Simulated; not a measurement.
# Energy loss in PbTe

PbTe, cubic, space group Fm3̄m (No. 225); a = 6.462 Å. The response was computed with LDA, from independent transitions between the bands, on a mesh of 8 × 8 × 8 k-points, with Gaussian lines of 0.17 eV full width, widened afterwards by a Gaussian of 0.60 eV.

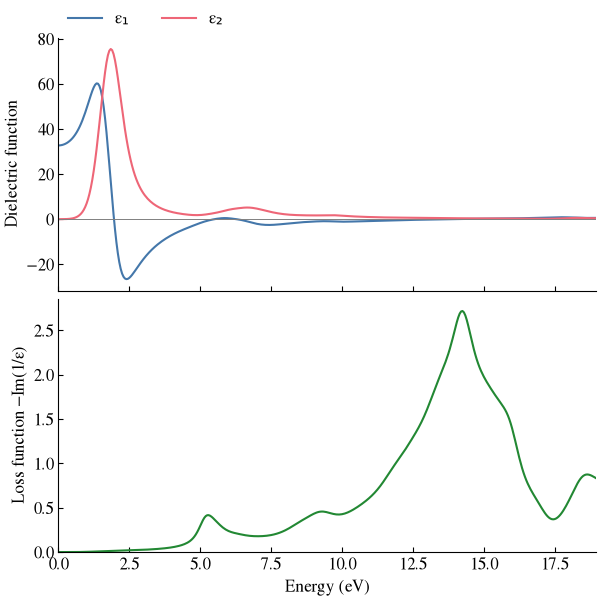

Up to 19 eV, where the spectrum ends, the loss function is highest at 14.2 eV. At the peak ε₁ is 0.07 and ε₂ 0.35. A smaller peak lies at 5.3 eV.

All this is for vanishing momentum transfer. Local fields are left out. Spin–orbit coupling, sizeable for Pb and Te, isn't included.

Cost of the run (SCF and optical response, LDA, TePb, 2 atoms, k-mesh 6×6×6, cutoff 420 eV, dense mesh 8×8×8): 24 s of wall time on 4 threads of Arm Neoverse V2, shared host.
